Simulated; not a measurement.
# FeSb₂: which moments are parallel?

FeSb₂ (space group Pnnm, No. 58). Collinear spins, PBEsol. Red arrows stand for moments up, blue ones for moments down; the arrows' direction in space is only a way to draw them. Other atoms are drawn small. Thin lines mark a cell that repeats in the calculation.

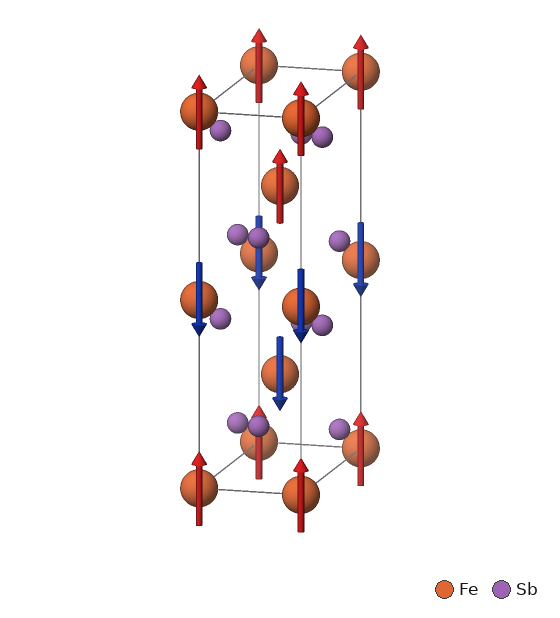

The Fe atoms carry 0.89 μB each, as the program attributes them to the atoms. Counted once each, as many moments point up as down, so the order is antiferromagnetic; the picture shows some atoms more than once. Seen from any one Fe atom, both Fe at 3.19 Å are parallel; of the 8 Fe at 4.65 Å, 4 are parallel and 4 antiparallel; both Fe at 5.82 Å are antiparallel. One run doesn't tell whether another order has a lower energy.

The run (SCF, PBEsol, spin-polarised, FeSb2, 12 atoms, k-mesh 3×6×10, cutoff 420 eV) took 31 s on 8 threads of Arm Neoverse V2, shared host.
